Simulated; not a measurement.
# Counting the atoms in a cell of InAgTe₂

InAgTe₂, tetragonal, space group I4̄2d (No. 122), a = 6.356 Å and c = 12.622 Å. The picture shows the structure after relaxing cell and atoms with LDA.

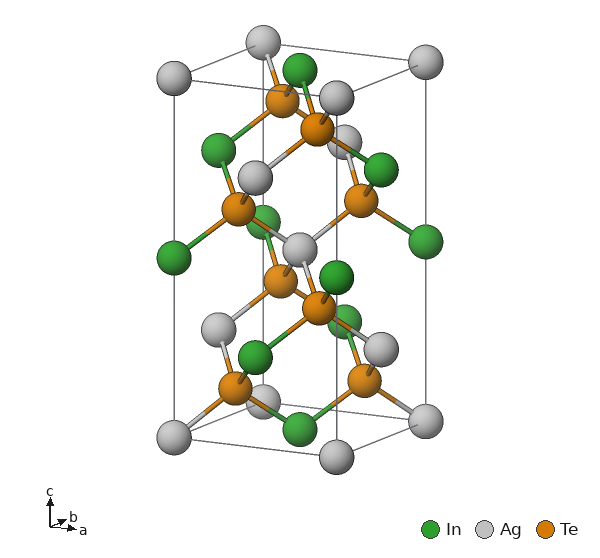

An atom on a face belongs half to this cell, one on an edge a quarter and one at a corner an eighth, since the neighbouring cells share it. That gives:

```
element        place  drawn  share of each  atoms
     In   on an edge      4            1/4      1
     In    on a face      6            1/2      3
     Ag  at a corner      8            1/8      1
     Ag    on a face      4            1/2      2
     Ag       inside      1              1      1
     Te       inside      8              1      8
```

So the cell holds 4 In, 4 Ag and 8 Te, which is four formula units of InAgTe₂.

Its volume is 509.96 Å³ and the atoms in it weigh 1911.54 u, so the density is 1911.54 × 1.6605 / 509.96 = 6.22 g/cm³.

Cost of the run (cell relaxation, LDA, InAgTe2, 8 atoms, k-mesh 10×10×10, cutoff 420 eV): 7.1 s of wall time on 1 × NVIDIA GB200 (shared by up to 2 runs) with 16 threads of Arm Neoverse V2, shared host.
